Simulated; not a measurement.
# Charge state +1 of Cd_Al in AlN (P6_3mc)

One charge state (+1) of a substitutional impurity in AlN (P6_3mc), run in a cell of 72 host atoms with 1 Al taken out and 1 Cd put in.

Method: plane-wave PAW DFT, r2SCAN; relaxation and single points of a defect supercell at fixed charge in a uniform background.

## 1. Set-up

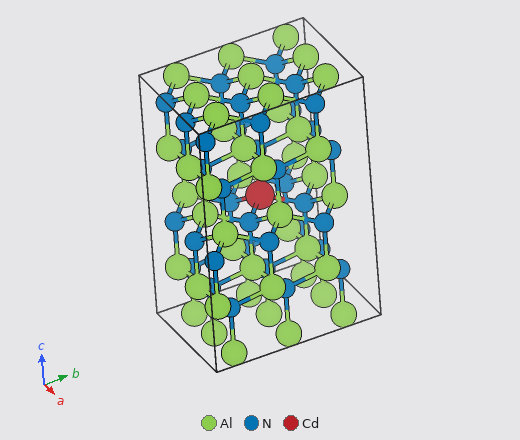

The starting structure, seen slightly off an axis (aluminium green, nitrogen blue, cadmium red). Some periodic images of atoms are drawn too.

The cell holds 72 atoms: 35 Al, 36 N and 1 Cd. Cell: a = 9.320 Å, b = 9.320 Å, c = 9.956 Å, α = 90.0°, β = 90.0°, γ = 120.0°. It derives from AlN (space group P6_3mc). Nearest the centre at fractional (0.444, 0.556, 0.500): Cd34 at 0.00 Å, N11 at 1.89 Å, N43 at 1.89 Å, N35 at 1.89 Å, N40 at 1.90 Å, Al9 at 3.07 Å, Al13 at 3.07 Å, Al41 at 3.07 Å. The cell carries charge +1.

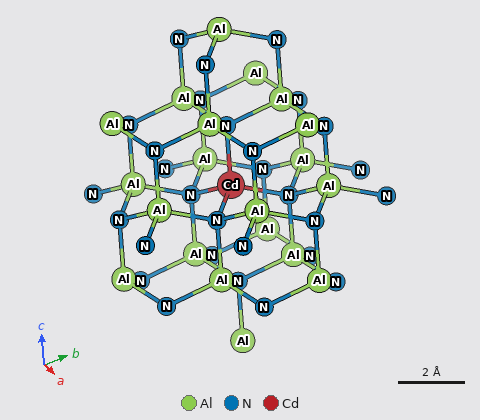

The atoms within 5 Å of the centre.

Structure file:

```xyz
72
Lattice="9.3196 0.0000 0.0000 -4.6598 8.0710 0.0000 0.0000 0.0000 9.9565" Properties=species:S:1:pos:R:3 pbc="T T T"
Al    1.5533    0.8968    2.4852
Al    0.0000    1.7936    4.9743
N     1.5533    0.8968    4.3848
N     0.0000    1.7936    1.8957
Al    1.5533    0.8968    7.4634
Al    0.0000    1.7936    9.9525
N     1.5533    0.8968    9.3631
N     0.0000    1.7936    6.8739
Al    0.0000    3.5871    2.4852
Al   -1.5533    4.4839    4.9743
N     0.0000    3.5871    4.3848
N    -1.5533    4.4839    1.8957
Al    0.0000    3.5871    7.4634
Al   -1.5533    4.4839    9.9525
N     0.0000    3.5871    9.3631
N    -1.5533    4.4839    6.8739
Al   -1.5533    6.2774    2.4852
Al   -3.1065    7.1742    4.9743
N    -1.5533    6.2774    4.3848
N    -3.1065    7.1742    1.8957
Al   -1.5533    6.2774    7.4634
Al   -3.1065    7.1742    9.9525
N    -1.5533    6.2774    9.3631
N    -3.1065    7.1742    6.8739
Al    4.6598    0.8968    2.4852
Al    3.1065    1.7936    4.9743
N     4.6598    0.8968    4.3848
N     3.1065    1.7936    1.8957
Al    4.6598    0.8968    7.4634
Al    3.1065    1.7936    9.9525
N     4.6598    0.8968    9.3631
N     3.1065    1.7936    6.8739
Al    3.1065    3.5871    2.4852
Cd    1.5533    4.4839    4.9743
N     3.1065    3.5871    4.3848
N     1.5533    4.4839    1.8957
Al    3.1065    3.5871    7.4634
Al    1.5533    4.4839    9.9525
N     3.1065    3.5871    9.3631
N     1.5533    4.4839    6.8739
Al    1.5533    6.2774    2.4852
Al    0.0000    7.1742    4.9743
N     1.5533    6.2774    4.3848
N     0.0000    7.1742    1.8957
Al    1.5533    6.2774    7.4634
Al    0.0000    7.1742    9.9525
N     1.5533    6.2774    9.3631
N     0.0000    7.1742    6.8739
Al    7.7663    0.8968    2.4852
Al    6.2130    1.7936    4.9743
N     7.7663    0.8968    4.3848
N     6.2130    1.7936    1.8957
Al    7.7663    0.8968    7.4634
Al    6.2130    1.7936    9.9525
N     7.7663    0.8968    9.3631
N     6.2130    1.7936    6.8739
Al    6.2130    3.5871    2.4852
Al    4.6598    4.4839    4.9743
N     6.2130    3.5871    4.3848
N     4.6598    4.4839    1.8957
Al    6.2130    3.5871    7.4634
Al    4.6598    4.4839    9.9525
N     6.2130    3.5871    9.3631
N     4.6598    4.4839    6.8739
Al    4.6598    6.2774    2.4852
Al    3.1065    7.1742    4.9743
N     4.6598    6.2774    4.3848
N     3.1065    7.1742    1.8957
Al    4.6598    6.2774    7.4634
Al    3.1065    7.1742    9.9525
N     4.6598    6.2774    9.3631
N     3.1065    7.1742    6.8739
```

Screening for the image-charge correction: ε∞ = (4.49, 4.49, 4.72), ε0 = (8.15, 8.15, 9.65), computed on the host (DFPT, PBEsol, on the r2SCAN cell), and a cell off the functional's own equilibrium shifts the ionic part.

The cell's shortest repeat is 9.3 Å.

## 2. Relaxing the atoms, r2SCAN

Random displacements of about 0.05 Å break the site symmetry at the start, so that the relaxation can reach a distorted minimum if there is one. Forces are taken at one point at (¼, ¼, ¼). The cell holds 1 electron fewer than the neutral one, with a uniform background that keeps it neutral on the whole.

qp1.relax/input.yaml

```yaml
crystal:
  lattice:
    - [3.10652185, 3.0e-08, 0.0]
    - [-1.55326095, 2.69032682, 0.0]
    - [0.0, 0.0, 4.97823886]
  atoms:
    - { symbol: Al, position: [0.66666667, 0.33333333, 0.49920333] }
    - { symbol: Al, position: [0.33333333, 0.66666667, 0.99920333] }
    - { symbol: "N", position: [0.66666667, 0.33333333, 0.88079667] }
    - { symbol: "N", position: [0.33333333, 0.66666667, 0.38079667] }
  supercell: [3, 3, 2]
  defects: [{ substitution: { at: 33, symbol: Cd } }]
total_charge: 1
basis:
  ecutwfc: 500
  xc_grid: 2
hamiltonian:
  xc: r2scan
  pseudopotentials: { kind: paw, paw: { folder: soft_1 } }
kpoints:
  mp_grid: { grid: [1, 1, 1], shift: [0.25, 0.25, 0.25] }
scf:
  occupations: { method: fixed }
  max_iter: 100
output:
  forces: true
  charged_corrections: { epsilon: [4.49, 4.49, 4.72], static_epsilon: [8.15, 8.15, 9.65] }
relax:
  f_tol: 0.02
  max_steps: 80
  random_displacement: { amplitude: 0.05, seed: 2454 }
checkpoint:
  write: "../qp1.relax.run"
  compress: false
  write_wavefunctions: true
  write_every: 100000
```

Launch:

```
$ dft run input.yaml --threads 4 --pin off --max-ram 7536MiB --backend cpu --events-out ev --progress --plain --runs-dir out
```

Numbers of over 12 decimals in the logs are rounded to 6 here.

Log:

```text
[... repeated set-up lines and file paths are left out, and long positions are rounded to six places ...]
Engine: dft, aarch64-unknown-linux-gnu
Pseudopotentials: kind: paw
Pseudopotential: Al, paw, valence charge 3, recommended cutoff 500 eV (meta_gga), soft_1/Al.paw
Pseudopotential: N, paw, valence charge 5, recommended cutoff 500 eV (meta_gga), soft_1/N.paw
Pseudopotential: Cd, paw, valence charge 20, recommended cutoff 500 eV (meta_gga), soft_1/Cd.paw
Functional definition: r2SCAN
  parameter k0 = 0.174
  parameter k1 = 0.065
  parameter a1 = 4.9479
  exchange = r2scan_x(k0 = k0, k1 = k1, a1 = a1)
  correlation = r2scan_c
Crystal: 72 atoms, lattice volume = 748.907 Å³
Basis set: ecut = 500 eV, 18913 PW (Γ), exchange–correlation on 144×144×150 points (8 copies of the dense FFT grid, shifted against one another)
Bands: 224, of which v1, the nominal top of the filled ones, is band 152 counted from 1 (151 counted from 0)
Symmetry: 1 space group operations
k-points: 1
Non-local potential: Al, projectors of the file, l = 0: 2, l = 1: 2, l = 2: 1
Non-local potential: N, projectors of the file, l = 0: 2, l = 1: 2, l = 2: 1
Non-local potential: Cd, projectors of the file, l = 0: 3, l = 1: 2, l = 2: 2, l = 3: 1
PAW form: soft (Blöchl's): semilocal exchange-correlation on the pseudo side does not see the compensation charge
PAW frozen core: Al, regenerated for the run's functional (the file was generated under x = pbe(κ = 0.804, μ = 0.219515), c = pbe(β = 0.066725))
PAW frozen core: N, regenerated for the run's functional (the file was generated under x = pbe(κ = 0.804, μ = 0.219515), c = pbe(β = 0.066725))
PAW frozen core: Cd, regenerated for the run's functional (the file was generated under x = pbe(κ = 0.804, μ = 0.219515), c = pbe(β = 0.066725))
PAW one-centre angular grid: Al, 302 points (default); XC on 160 Gauss nodes
PAW one-centre angular grid: N, 302 points (default); XC on 160 Gauss nodes
PAW one-centre angular grid: Cd, 590 points (default); XC on 160 Gauss nodes
Initial density: superposition of atomic densities (chi_scale 0.1, normalization cell, long waves kept (reshape's long-wave potential 0.44 eV rms))
Initial wavefunctions: pseudopotential atomic-orbital guess
Functional: x = r2scan, c = r2scan; τ floored in thin density (d = 2e-4 eV/Å³)
SCF iter   1: F=—  HF=-41190.294948 eV  |F-HF|=—  |Δ(HF+E_count)|=         —  Δρ=1.38e-1  dr2=1.86e2  dr2_τ=1.92e1  ethr=3.10e-3  ⟨swp⟩=5.0  Hψ=721  notcnv=0  defer=67
preconditioner: auto → Resta (q_TF=auto, 2.348 Å⁻¹)  ε∞=3.3  [insulator: Δε(μ)=0.039 eV  Ē_g=15.393 eV  n_scr=162 (ndim 8)  ℏωp=23.3 eV  f_vac=0.000  ε∞_Penn≈3.3]
SCF iter   2: F=—  HF=-41146.899002 eV  |F-HF|=—  |Δ(HF+E_count)|=    4.34e1  Δρ=5.19e-2  dr2=1.66e1  dr2_τ=4.09e0  ethr=3.10e-3  ⟨swp⟩=4.0  Hψ=395  notcnv=0  defer=68
SCF iter   3: F=—  HF=-41150.140062 eV  |F-HF|=—  |Δ(HF+E_count)|=    3.24e0  Δρ=3.44e-2  dr2=8.08e0  dr2_τ=6.50e-1  ethr=3.10e-3  ⟨swp⟩=2.0  Hψ=384  notcnv=0  defer=68
SCF iter   4: F=—  HF=-41151.415227 eV  |F-HF|=—  |Δ(HF+E_count)|=    1.28e0  Δρ=2.79e-2  dr2=7.55e0  dr2_τ=7.37e-1  ethr=2.66e-3  ⟨swp⟩=3.0  Hψ=385  notcnv=0  defer=68
SCF iter   5: F=—  HF=-41150.255718 eV  |F-HF|=—  |Δ(HF+E_count)|=    1.16e0  Δρ=1.20e-2  dr2=1.30e0  dr2_τ=5.63e-2  ethr=2.48e-3  ⟨swp⟩=3.0  Hψ=310  notcnv=0  defer=69
SCF iter   6: F=—  HF=-41150.157978 eV  |F-HF|=—  |Δ(HF+E_count)|=   9.77e-2  Δρ=1.36e-2  dr2=1.56e0  dr2_τ=1.03e-1  ethr=4.27e-4  ⟨swp⟩=3.0  Hψ=301  notcnv=0  defer=70
SCF iter   7: F=—  HF=-41150.086051 eV  |F-HF|=—  |Δ(HF+E_count)|=   7.19e-2  Δρ=6.66e-3  dr2=2.59e-1  dr2_τ=3.40e-2  ethr=4.27e-4  ⟨swp⟩=2.0  Hψ=233  notcnv=0  defer=70
SCF iter   8: F=—  HF=-41150.087778 eV  |F-HF|=—  |Δ(HF+E_count)|=   1.73e-3  Δρ=5.79e-3  dr2=2.22e-1  dr2_τ=4.51e-3  ethr=8.50e-5  ⟨swp⟩=2.0  Hψ=157  notcnv=0  defer=70
SCF iter   9: F=—  HF=-41150.082132 eV  |F-HF|=—  |Δ(HF+E_count)|=   5.65e-3  Δρ=5.80e-3  dr2=2.95e-1  dr2_τ=8.44e-3  ethr=7.32e-5  ⟨swp⟩=2.0  Hψ=157  notcnv=0  defer=68
SCF iter  10: F=—  HF=-41150.198059 eV  |F-HF|=—  |Δ(HF+E_count)|=   1.16e-1  Δρ=1.75e-2  dr2=2.83e0  dr2_τ=1.09e-1  ethr=7.32e-5  ⟨swp⟩=3.0  Hψ=267  notcnv=0  defer=70  recentre
[...]
SCF iter  91: F=—  HF=-41150.066095 eV  |F-HF|=—  |Δ(HF+E_count)|=   1.83e-4  Δρ=3.89e-3  dr2=1.19e-1  dr2_τ=4.36e-3  ethr=1.35e-6  ⟨swp⟩=1.0  Hψ=156  notcnv=0  defer=68
SCF iter  92: F=—  HF=-41150.066106 eV  |F-HF|=—  |Δ(HF+E_count)|=   1.09e-5  Δρ=3.48e-3  dr2=8.13e-2  dr2_τ=3.06e-3  ethr=1.35e-6  ⟨swp⟩=1.0  Hψ=156  notcnv=0  defer=68
SCF iter  93: F=—  HF=-41150.066242 eV  |F-HF|=—  |Δ(HF+E_count)|=   1.35e-4  Δρ=5.82e-3  dr2=2.55e-1  dr2_τ=7.40e-3  ethr=1.35e-6  ⟨swp⟩=1.0  Hψ=156  notcnv=0  defer=68  recentre
SCF iter  94: F=—  HF=-41150.066381 eV  |F-HF|=—  |Δ(HF+E_count)|=   1.40e-4  Δρ=1.31e-2  dr2=1.58e0  dr2_τ=5.42e-2  ethr=1.35e-6  ⟨swp⟩=1.0  Hψ=156  notcnv=0  defer=68
SCF iter  95: F=—  HF=-41150.066133 eV  |F-HF|=—  |Δ(HF+E_count)|=   2.48e-4  Δρ=6.59e-3  dr2=3.94e-1  dr2_τ=1.16e-2  ethr=1.35e-6  ⟨swp⟩=1.0  Hψ=156  notcnv=0  defer=68
SCF iter  96: F=—  HF=-41150.066149 eV  |F-HF|=—  |Δ(HF+E_count)|=   1.58e-5  Δρ=6.80e-3  dr2=4.00e-1  dr2_τ=1.37e-2  ethr=1.35e-6  ⟨swp⟩=1.0  Hψ=156  notcnv=0  defer=68
SCF iter  97: F=—  HF=-41150.066258 eV  |F-HF|=—  |Δ(HF+E_count)|=   1.09e-4  Δρ=1.23e-2  dr2=1.29e0  dr2_τ=4.59e-2  ethr=1.35e-6  ⟨swp⟩=1.0  Hψ=156  notcnv=0  defer=68  recentre
SCF iter  98: F=—  HF=-41150.066211 eV  |F-HF|=—  |Δ(HF+E_count)|=   4.73e-5  Δρ=1.16e-2  dr2=1.17e0  dr2_τ=4.17e-2  ethr=1.35e-6  ⟨swp⟩=1.0  Hψ=384  notcnv=0
SCF iter  99: F=—  HF=-41150.066085 eV  |F-HF|=—  |Δ(HF+E_count)|=   1.26e-4  Δρ=1.28e-3  dr2=1.24e-2  dr2_τ=4.89e-4  ethr=1.35e-6  ⟨swp⟩=1.0  Hψ=384  notcnv=0
SCF iter 100: F=—  HF=-41150.066088 eV  |F-HF|=—  |Δ(HF+E_count)|=   2.60e-6  Δρ=2.08e-3  dr2=2.95e-2  dr2_τ=1.07e-3  ethr=1.35e-6  ⟨swp⟩=1.0  Hψ=384  notcnv=0  recentre
Error: did not converge after 100 iterations: dr2 = 2.95e-2 (threshold 1.00e-5), under the density mixer `msr1`, which `scf.mixing.algorithm: auto` chose by the deck's other keys (type `scf.mixing.algorithm: msr1` to keep it); [...]
```

Wall time 1.7 min (4 threads of Arm Neoverse V1, shared host); peak memory 1.5 GiB.

The column dr2 measures how far the density is from self-consistency, as an energy; F and HF (Harris–Foulkes) agree once it is small.

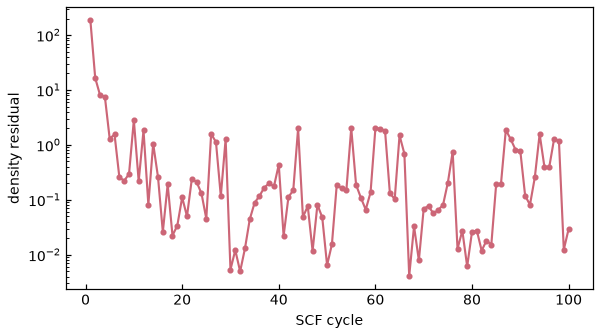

Residual by cycle in this run.

No converged result was reached; the numbers in the log don't describe the system.

After 100 cycles the residual stands at 0.029, against 0.015 at cycle 51 and a least value of 0.0041. The cap of 100 cycles in the input ended the loop.

The program's message: “Error: did not converge after 100 iterations: dr2 = 2.95e-2 (threshold 1.00e-5), under the density mixer `msr1`, which `scf.mixing.algorithm: auto` chose by the deck's other keys (type `scf.mixing.alg …”

(Continued in part 2 of 3.)

[Logs are printed without paths, hosts, clocks, repeated set-up lines and the standing remarks that a program may print on its own settings, such as how far it seeks lower states.]

[Hosts, paths, dates, database ids (printed as entryN), source tags and the programs' standing remarks are cut or masked in the printed files.]

[A defect's name tells the site on which it was built; relaxed atoms can leave that site.]

[For some hosts the program warned that the k-mesh of the response run may be too coarse for force constants and the static dielectric constant; such warnings are not shown here.]
